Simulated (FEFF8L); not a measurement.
# Fine structure above the Mg K edge of MgBi₂O₆

MgBi₂O₆ (space group P4₂/mnm, No. 136), with a = 4.855 Å and c = 9.815 Å. The EXAFS of the Mg atoms was computed with FEFF from the structure: scattering paths within 5 Å, amplitude factor 1. Left: the oscillations, weighted by k². Right: the size of their Fourier transform over k from 3 to 11.5 1/Å. Ticks at the foot mark the neighbours' distances.

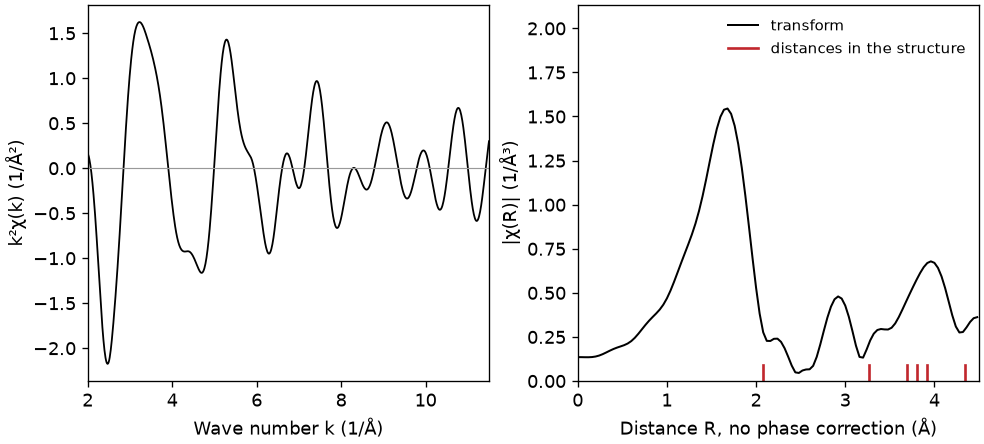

The transform's highest peak stands at 1.67 Å, 0.41 Å short of the nearest shell (six O at 2.08 Å): without a phase correction peaks appear at too small a distance. Farther out follow two Bi at 3.27 Å, four O at 3.69 Å and eight Bi at 3.80 Å. The damping is that of 77 K in a Debye model with an assumed Debye temperature of 390 K. One Debye temperature serves for all pairs, so stiff bonds are damped too much and soft ones too little. The cell is a computed one, so distances may differ a little from measured ones.

Measured cost: 1.3 s on 1 thread of Arm Neoverse N1, shared host (FEFF8L, EXAFS paths, MgBi2O6, core hole full).
